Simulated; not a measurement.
# Co3Sn2: energy against volume

The task, for Co3Sn2: follow energy and moments against volume.

Method: DFT PBEsol, scalar-relativistic, plane waves, PAW.

2 further runs of the same task are left out: 2 that didn't finish.

## 1. The starting structure

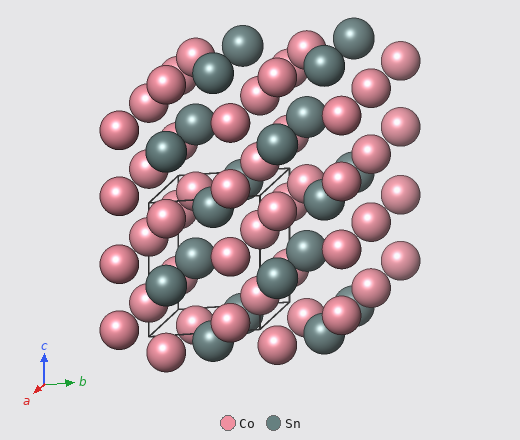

Start, viewed slightly off an axis; cobalt pink, tin teal. 2×2×2 cells are drawn. Atoms on the faces are drawn again on the opposite ones.

Coordinates:

```
Co Sn
1.0
     4.22299    0.00000    0.00000
    -2.11150    3.65722    0.00000
     0.00000    0.00000    5.06685
Co Sn
3 2
Direct
  0.00000 0.00000 0.74636
  0.00000 0.00000 0.25364
  0.66667 0.33333 0.00000
  0.66667 0.33333 0.50000
  0.33333 0.66667 0.00000
```

The structure comes from the Materials Project (structure only); it is used as listed.

## 2. The base run, which the others are set against

File input.yaml:

```yaml
crystal:
  lattice:
    - [4.2229921449, 0.0, 0.0]
    - [-2.1114960725, 3.6572184775, 0.0]
    - [0.0, 0.0, 5.066854]
  atoms:
    - { symbol: Co, position: [0.0, 0.0, 0.746357], spin: 1.28 }
    - { symbol: Co, position: [0.0, 0.0, 0.253643], spin: 1.28 }
    - { symbol: Co, position: [0.66666667, 0.33333333, 0.0], spin: 0.61 }
    - { symbol: Sn, position: [0.66666667, 0.33333333, 0.5] }
    - { symbol: Sn, position: [0.33333333, 0.66666667, 0.0] }
basis:
  ecutwfc: 420
kpoints:
  mp_grid: { grid: [12, 12, 8] }
hamiltonian:
  xc: pbesol
scf:
  occupations: { method: gaussian, width: 0.1 }
output:
  forces: true
  stress: true
  eigenvalues: true
  populations: true
  write_density: true
  write_potential: true
  elf: true
  volumetric_format: npy
magnetization:
  spin_polarized: true
```

It was run beforehand and gave: -5435.6682 eV/atom at zero smearing, pressure -5.88 GPa, largest force 0.002 eV/Å, no gap on the mesh, site moments Co +1.14 (×2), Co +0.50 μB, in 17 SCF cycles and 1.8 min.

## 3. V/V0 = 0.8, start: ferrimagnetic in the cell, signs ++-

File input.yaml:

```yaml
crystal:
  lattice:
    - [3.9202786369, 0.0, 0.0]
    - [-1.9601393185, 3.3950608894, 0.0]
    - [0.0, 0.0, 4.7036505896]
  atoms:
    - { symbol: Co, position: [0.0, 0.0, 0.746357], spin: 3.0 }
    - { symbol: Co, position: [0.0, 0.0, 0.253643], spin: 3.0 }
    - { symbol: Co, position: [0.6666666667, 0.3333333333, 0.0], spin: -3.0 }
    - { symbol: Sn, position: [0.6666666667, 0.3333333333, 0.5] }
    - { symbol: Sn, position: [0.3333333333, 0.6666666667, 0.0] }
basis:
  ecutwfc: 420
kpoints:
  mp_grid: { grid: [12, 12, 8] }
hamiltonian:
  xc: pbesol
scf:
  occupations: { method: gaussian, width: 0.1 }
  lower_state_search: "off"
output:
  forces: true
  stress: true
  eigenvalues: true
  populations: true
magnetization:
  spin_polarized: true
```

Started as:

```console
$ dft run input.yaml --threads 1 --pin off --max-ram 2560MiB --backend cpu --events-out ev --progress --plain --runs-dir out
```

Output:

```text
Warning: RAYON_NUM_THREADS=1 ignored (pool sized by the plan → 1); use --threads N
Engine: dft, x86_64-unknown-linux-gnu
Pseudopotentials: kind: paw
Pseudopotential: Co, paw, valence charge 17, recommended cutoff 420 eV (normal), Co.paw
Pseudopotential: Sn, paw, valence charge 14, recommended cutoff 420 eV (normal), Sn.paw
Functional definition: PBEsol
  exchange = pbesol_x
  correlation = pbesol_c
Crystal: 5 atoms, lattice volume = 62.604 Å³
Basis set: ecut = 420 eV, 1239 PW (Γ), exchange–correlation on 54×54×64 points (8 copies of the dense FFT grid, shifted against one another)
Bands: 53, of which v1, the nominal top of the filled ones, is band 40 counted from 1 (39 counted from 0)
Symmetry: 12 space group operations
Space group: P-6m2 (ITA 187), of the structure as read, at distance tolerance 4.0e-5 Å
Magnetic group: BNS 187.209 (UNI 1439), of the structure as read, at distance tolerance 4.0e-5 Å
k-points: 95 of 1152 (time reversal used)
Non-local potential: Co, projectors of the file, l = 0: 3, l = 1: 2, l = 2: 3, l = 3: 1
Non-local potential: Sn, projectors of the file, l = 0: 2, l = 1: 2, l = 2: 2, l = 3: 2
PAW form: soft (Blöchl's): semilocal exchange-correlation on the pseudo side does not see the compensation charge
PAW frozen core: Co, regenerated for the run's functional, and the local potential with it (the file was generated under x = pbe(κ = 0.804, μ = 0.2195149727645171), c = pbe(β = 0.06672455060314922))
PAW frozen core: Sn, regenerated for the run's functional, and the local potential with it (the file was generated under x = pbe(κ = 0.804, μ = 0.2195149727645171), c = pbe(β = 0.06672455060314922))
PAW one-centre angular grid: Co, 590 points (default); XC on 64 Gauss nodes
PAW one-centre angular grid: Sn, 590 points (default); XC on 64 Gauss nodes
Initial density: superposition of atomic densities (chi_scale 0.1, normalization cell)
Starting moments: Σ|m| = 9 μB on 3 of 5 sites
Initial wavefunctions: pseudopotential atomic-orbital guess
Functional: x = pbesol(κ = 0.804, μ = 0.12345679012345678), c = pbesol(β = 0.046)
SCF iter   1: F=—  HF=-27177.009649 eV  |F-HF|=—  |Δ(HF+E_count)|=         —  Δρ=2.06e-1 (↑2.06e-1 ↓1.36e-1)  dr2=1.37e1  dr2_m=1.50e1  M=2.182 μB ∫|m|=3.992 μB  β_m=0.30  ethr=3.10e-3  ⟨swp⟩=6.0  Hψ=38328  notcnv=0  defer=238
preconditioner: auto → Kerker (q_TF=auto, 2.836 Å⁻¹)  [metal: Δε(μ)=0.004 eV  Ē_g=16.639 eV  σ=0.100 eV  W_gap=0.02  n_scr=22 (ndim 8)  ℏωp=34.8 eV  f_vac=0.000  D(μ)=3.51/eV (n_scr^D=22)]
spin=Collinear: Kerker preconditioning applied to the charge; magnetization (m = ρ↑ − ρ↓) channel mixes plain (no charge-response kernel on spin).
SCF iter   2: F=—  HF=-27175.935880 eV  |F-HF|=—  |Δ(HF+E_count)|=    1.07e0  Δρ=1.92e-1 (↑1.17e-1 ↓1.92e-1)  dr2=5.37e0  dr2_m=1.30e1  M=1.354 μB ∫|m|=4.266 μB  β_m=0.30  ethr=3.10e-3  ⟨swp⟩=2.9  Hψ=20865  notcnv=0  defer=1253
Mixer restart at iter 2: flushing history
spin-set hold released at iteration 2 (the charge has settled, or the pull on large starting moments outlasts its swing): the magnetisation degrees of freedom join the quasi-Newton model from the next iteration; the mixer history was flushed
SCF iter   3: F=—  HF=-27176.551209 eV  |F-HF|=—  |Δ(HF+E_count)|=   6.15e-1  Δρ=1.73e-1 (↑1.73e-1 ↓7.37e-2)  dr2=7.91e0  dr2_m=8.49e0  M=2.369 μB ∫|m|=3.996 μB  β_m=0.51  ethr=3.10e-3  ⟨swp⟩=2.3  Hψ=15701  notcnv=0  defer=1186
SCF iter   4: F=—  HF=-27178.823912 eV  |F-HF|=—  |Δ(HF+E_count)|=    2.27e0  Δρ=2.61e-1 (↑1.10e-1 ↓2.61e-1)  dr2=5.19e1  dr2_m=8.18e0  M=-0.017 μB ∫|m|=2.716 μB  β_m=0.14  ethr=3.10e-3  ⟨swp⟩=3.2  Hψ=20160  notcnv=0  defer=1190  recentre
SCF iter   5: F=—  HF=-27176.707930 eV  |F-HF|=—  |Δ(HF+E_count)|=    2.12e0  Δρ=9.75e-2 (↑9.75e-2 ↓7.13e-2)  dr2=1.66e0  dr2_m=3.91e0  M=1.821 μB ∫|m|=3.366 μB  β_m=0.32  ethr=3.10e-3  ⟨swp⟩=2.8  Hψ=16014  notcnv=0  defer=1256
SCF iter   6: F=—  HF=-27177.025521 eV  |F-HF|=—  |Δ(HF+E_count)|=   3.18e-1  Δρ=1.49e-2 (↑1.49e-2 ↓1.17e-2)  dr2=1.04e-1  dr2_m=6.79e-2  M=1.461 μB ∫|m|=1.728 μB  β_m=0.66  ethr=2.10e-3  ⟨swp⟩=2.7  Hψ=16063  notcnv=0  defer=1207
SCF iter   7: F=—  HF=-27177.041762 eV  |F-HF|=—  |Δ(HF+E_count)|=   1.62e-2  Δρ=6.47e-3 (↑4.11e-3 ↓6.47e-3)  dr2=4.51e-2  dr2_m=4.39e-3  M=1.402 μB ∫|m|=1.626 μB  β_m=0.73  ethr=1.32e-4  ⟨swp⟩=2.1  Hψ=18427  notcnv=0  defer=1192
SCF iter   8: F=—  HF=-27177.045357 eV  |F-HF|=—  |Δ(HF+E_count)|=   3.59e-3  Δρ=6.67e-3 (↑4.03e-3 ↓6.67e-3)  dr2=4.50e-2  dr2_m=2.02e-3  M=1.473 μB ∫|m|=1.686 μB  β_m=0.66  ethr=5.71e-5  ⟨swp⟩=2.0  Hψ=14678  notcnv=0  defer=1192
SCF iter   9: F=—  HF=-27177.041421 eV  |F-HF|=—  |Δ(HF+E_count)|=   3.94e-3  Δρ=4.03e-3 (↑2.54e-3 ↓4.03e-3)  dr2=1.89e-2  dr2_m=1.24e-3  M=1.479 μB ∫|m|=1.690 μB  β_m=0.72  ethr=5.70e-5  ⟨swp⟩=2.0  Hψ=10836  notcnv=0  defer=1167
SCF iter  10: F=—  HF=-27177.040597 eV  |F-HF|=—  |Δ(HF+E_count)|=   8.24e-4  Δρ=1.73e-3 (↑1.73e-3 ↓5.90e-4)  dr2=2.31e-3  dr2_m=4.00e-4  M=1.471 μB ∫|m|=1.684 μB  β_m=0.86  ethr=2.39e-5  ⟨swp⟩=1.0  Hψ=9524  notcnv=0  defer=1162
SCF iter  11: F=—  HF=-27177.040604 eV  |F-HF|=—  |Δ(HF+E_count)|=   6.48e-6  Δρ=1.43e-3 (↑1.43e-3 ↓3.30e-4)  dr2=1.39e-3  dr2_m=2.26e-4  M=1.481 μB ∫|m|=1.696 μB  β_m=0.93  ethr=2.92e-6  ⟨swp⟩=1.1  Hψ=9265  notcnv=0  defer=1162
SCF iter  12: F=—  HF=-27177.040500 eV  |F-HF|=—  |Δ(HF+E_count)|=   1.03e-4  Δρ=1.08e-3 (↑1.43e-4 ↓1.08e-3)  dr2=4.54e-4  dr2_m=2.01e-4  M=1.489 μB ∫|m|=1.706 μB  β_m=0.96  ethr=1.75e-6  ⟨swp⟩=2.0  Hψ=11148  notcnv=0  defer=1162
SCF iter  13: F=—  HF=-27177.040541 eV  |F-HF|=—  |Δ(HF+E_count)|=   4.11e-5  Δρ=3.69e-4 (↑7.84e-5 ↓3.69e-4)  dr2=8.13e-5  dr2_m=1.65e-5  M=1.498 μB ∫|m|=1.718 μB  β_m=0.93  ethr=5.74e-7  ⟨swp⟩=1.4  Hψ=9988  notcnv=0  defer=1162
SCF iter  14: F=—  HF=-27177.040520 eV  |F-HF|=—  |Δ(HF+E_count)|=   2.16e-5  Δρ=9.28e-5 (↑7.09e-5 ↓9.28e-5)  dr2=9.88e-6  dr2_m=1.62e-6  M=1.501 μB ∫|m|=1.722 μB  β_m=0.97  ethr=1.03e-7  ⟨swp⟩=2.0  Hψ=14199  notcnv=0  defer=1162
SCF iter  15: F=—  HF=-27177.040520 eV  |F-HF|=—  |Δ(HF+E_count)|=   3.83e-8  Δρ=1.05e-4 (↑5.18e-5 ↓1.05e-4)  dr2=1.11e-5  dr2_m=5.52e-7  M=1.503 μB ∫|m|=1.724 μB  β_m=0.97  ethr=1.25e-8  ⟨swp⟩=2.0  Hψ=11487  notcnv=0  defer=1162
SCF iter  16: F=—  HF=-27177.040519 eV  |F-HF|=—  |Δ(HF+E_count)|=   6.59e-7  Δρ=3.19e-5 (↑1.69e-5 ↓3.19e-5)  dr2=9.61e-7  dr2_m=6.73e-8  M=1.503 μB ∫|m|=1.724 μB  β_m=0.93  ethr=1.25e-8  ⟨swp⟩=1.0  Hψ=8903  notcnv=0  defer=1162
SCF iter  17: F=—  HF=-27177.040519 eV  |F-HF|=—  |Δ(HF+E_count)|=   4.83e-8  Δρ=1.83e-5 (↑1.25e-5 ↓1.83e-5)  dr2=4.67e-7  dr2_m=6.25e-9  M=1.503 μB ∫|m|=1.724 μB  β_m=0.97  ethr=1.22e-9  ⟨swp⟩=2.0  Hψ=10647  notcnv=0  defer=1162
iter 18 met the thresholds in force, and the SCF goes on: an eigenvalue changes by 1.63 meV, over its tolerance of 0.50 meV (output.eigenvalues, Limitations)
SCF iter  18: F=-27177.040519 eV  HF=-27177.040519 eV  |F-HF|=9.02e-8  |Δ(HF+E_count)|=   1.32e-8  Δρ=7.73e-6 (↑6.05e-6 ↓7.73e-6)  dr2=9.37e-8  dr2_m=7.57e-10  M=1.503 μB ∫|m|=1.724 μB  β_m=0.98  ethr=1.27e-10  ⟨swp⟩=9.4  Hψ=44623  notcnv=0
SCF iter  19: F=-27177.040519 eV  HF=-27177.040519 eV  |F-HF|=1.91e-7  |Δ(HF+E_count)|=   5.43e-9  Δρ=1.32e-5 (↑7.42e-6 ↓1.32e-5)  dr2=2.08e-7  dr2_m=8.28e-9  M=1.503 μB ∫|m|=1.724 μB  β_m=0.89  ethr=1.19e-10  ⟨swp⟩=2.0  Hψ=10485  notcnv=0  recentre
SCF iter  20: F=-27177.040519 eV  HF=-27177.040519 eV  |F-HF|=4.75e-9  |Δ(HF+E_count)|=   8.65e-9  Δρ=2.93e-6 (↑5.81e-7 ↓2.93e-6)  dr2=5.37e-9  dr2_m=1.02e-9  M=1.503 μB ∫|m|=1.724 μB  ethr=1.19e-10  ⟨swp⟩=2.2  Hψ=27197  notcnv=0
SCF 1 converged in 20 iterations: F = -27177.040519 eV  dr2 = 5.37e-9
SCF converged after 20 iterations
an eigenvalue changed by more than its tolerance at an iteration that met the thresholds in force, so the SCF went on 1 time: the last check found none over its tolerance
Magnetization: 1.5031 μB (40.2515 up, 38.7485 down)
Absolute magnetization: 1.7248 μB (∫|ρ↑−ρ↓|, with the PAW one-centre terms)
Spin contamination: 0.0324 ħ² per cell (⟨S²⟩ above its minimum at these occupations)
Per-site moments (μB) at R_I (Å): [(0.6644195270524987, 0.955991229849222), (0.6644195270524988, 0.955991229849222), (0.2565069548522807, 0.9336417445944641), (-0.012460748670698693, 0.970127934105), (-0.00958026374914171, 0.9336417445944641)]
Free energy (F): -27177.040519 eV
Harris-Foulkes:  -27177.040519 eV  (|F-HF|=4.75e-9)
Internal energy: -27177.021391 eV  (E = F + TS)
E sigma→0 (E₀):  -27177.030955 eV
Entropy (-TS):   -0.019128 eV (-3.826 meV/atom)
Fermi energy:    19.815810 eV
--- Per-component energies (eV) ---
  E_band       = -578.313979
  E_kinetic    = 1774.470930
  E_local      = -10644.113132  (includes V_loc(G=0)·N_el)
  E_nonlocal   = 1327.452981
  E_hartree    = 4998.638436
  E_xc         = -1242.772959
  E_vxc        = -822.699699  (∫ρ·V_xc dr)
  E_paw        = -12600.953669  (= ΣΔE_a)
  E_vpaw       = -2210.705891  (= ΣTr[D̂ρ^β])
  E_aug_tail   = 0.000182  (compensation charges beyond the density's cutoff)
  E_ewald      = -10790.879099
  E_core_change = 1.134937  (= ΣΔE_core)
  E_smearing   = -0.019128  (= −TS)
  E_closure    = -0.000000  (closes the sum)
  Σ components = -27177.040519   (vs F -27177.040519, Δ=0.00e0)
--- Forces (eV/Å), atoms counted from 1 ---
  atom   1  Co     0.00000000     0.00000000    -0.10846940
  atom   2  Co     0.00000000     0.00000000     0.10846940
  atom   3  Co     0.00000000     0.00000000     0.00000000
  atom   4  Sn    -0.00000000     0.00000000     0.00000000
  atom   5  Sn     0.00000000     0.00000000     0.00000000
  max |Σ_I F_I| component: 1.92e-16 eV/Å
--- Stress (GPa, compression-positive) ---
       42.258245      -0.000000       0.000000
        0.000000      42.258245       0.000000
        0.000000       0.000000      43.755388
  P = ⅓ Tr σ = 42.7573 GPa (427.573 kbar)
--- Band table (eV; the first three rows and the last of 190) ---
  k-point 0 ↑: bands = ["-74.9706", "-74.9297", "-74.7160", "-38.8305", "-38.5156", "-38.3196", "-38.3196", "-38.2594", "-38.2594", "-38.2563", "-38.1951", "-38.1951", "-1.5243", "-1.5019", "-1.5019", "-1.4787", "-1.4787", "-1.3576", "-1.2029", "-1.2029", "-1.1921", "-1.1921", "7.0905", "13.1054", "13.9749", "15.1234", "15.1234", "16.2732", "16.6767", "16.6767", "16.9857", "16.9857", "17.8679", "17.8679", "18.9147", "18.9147", "19.3978", "19.3978", "19.4862", "20.9819", "22.6214", "22.6214", "24.1227", "24.4282", "24.4282", "26.0737", "26.7301", "27.3755", "27.3755", "29.0493", "29.0493", "30.0144", "32.1198"]
  k-point 1 ↑: bands = ["-74.9690", "-74.9313", "-74.7159", "-38.8189", "-38.5274", "-38.3180", "-38.3180", "-38.2618", "-38.2618", "-38.2568", "-38.1943", "-38.1943", "-1.5212", "-1.5053", "-1.5053", "-1.4747", "-1.4747", "-1.3510", "-1.2106", "-1.2106", "-1.1842", "-1.1842", "7.2018", "12.2371", "14.6990", "15.1586", "15.1586", "16.3833", "16.5891", "16.5891", "17.0531", "17.0531", "17.8260", "17.8260", "18.9291", "18.9291", "19.3499", "19.3531", "19.3531", "21.2306", "22.7853", "22.7853", "24.1743", "24.4738", "24.4738", "25.8078", "26.8404", "27.1273", "27.1273", "28.5989", "28.5989", "29.6347", "32.5042"]
  k-point 2 ↑: bands = ["-74.9647", "-74.9356", "-74.7158", "-38.7857", "-38.5609", "-38.3136", "-38.3136", "-38.2679", "-38.2679", "-38.2579", "-38.1926", "-38.1926", "-1.5143", "-1.5089", "-1.5089", "-1.4706", "-1.4706", "-1.3346", "-1.2163", "-1.2163", "-1.1772", "-1.1772", "7.5316", "11.0594", "15.2567", "15.2567", "15.4275", "16.4047", "16.4047", "16.7018", "17.1853", "17.1853", "17.7278", "17.7278", "18.9591", "18.9591", "19.0138", "19.2437", "19.2437", "21.8694", "23.2300", "23.2300", "24.3815", "24.5987", "24.5987", "25.3398", "26.5853", "26.5853", "26.9926", "27.7074", "27.7074", "28.9090", "31.2703"]
  k-point 94 ↓: bands = ["-74.4074", "-74.1689", "-74.1621", "-37.9478", "-37.9439", "-37.9412", "-37.7864", "-37.7313", "-37.5867", "-37.5819", "-37.5801", "-37.5698", "-1.5143", "-1.4899", "-1.4867", "-1.4777", "-1.4755", "-1.2691", "-1.2628", "-1.2481", "-1.1900", "-1.1870", "11.2792", "11.9010", "13.4217", "14.2339", "14.6440", "15.0975", "16.4929", "17.3427", "17.6817", "17.7669", "18.0906", "18.1248", "18.5660", "18.5850", "18.8746", "19.4654", "19.5598", "19.6840", "20.0514", "20.0793", "20.9559", "27.6375", "28.8422", "29.6163", "29.8840", "30.1287", "30.4286", "30.6772", "30.8003", "31.1335", "31.2134"]
--- Löwdin populations: 5 sites ---
  site symbol       q [e]    m [muB]
     0     Co     16.6578     0.6713
     1     Co     16.6578     0.6713
     2     Co     16.7750     0.2594
     3     Sn     14.1902    -0.0364
     4     Sn     14.1324    -0.0311
  spilling = 0.007429 (of n_electrons = 79.000000)
```

It took 1.7 min on 1 thread of Intel Xeon Platinum 8488C (Sapphire Rapids), shared host; peak memory 0.74 GiB.

Result: -5435.4062 eV/atom at zero smearing, pressure 42.76 GPa, largest force 0.108 eV/Å and no gap on the mesh. Site moments in spheres: Co +0.66 (×2), Co +0.26 μB; cell moment 1.50 μB. The log warns that the starting moments were lost.

(Part 1 of 3 ends here.)
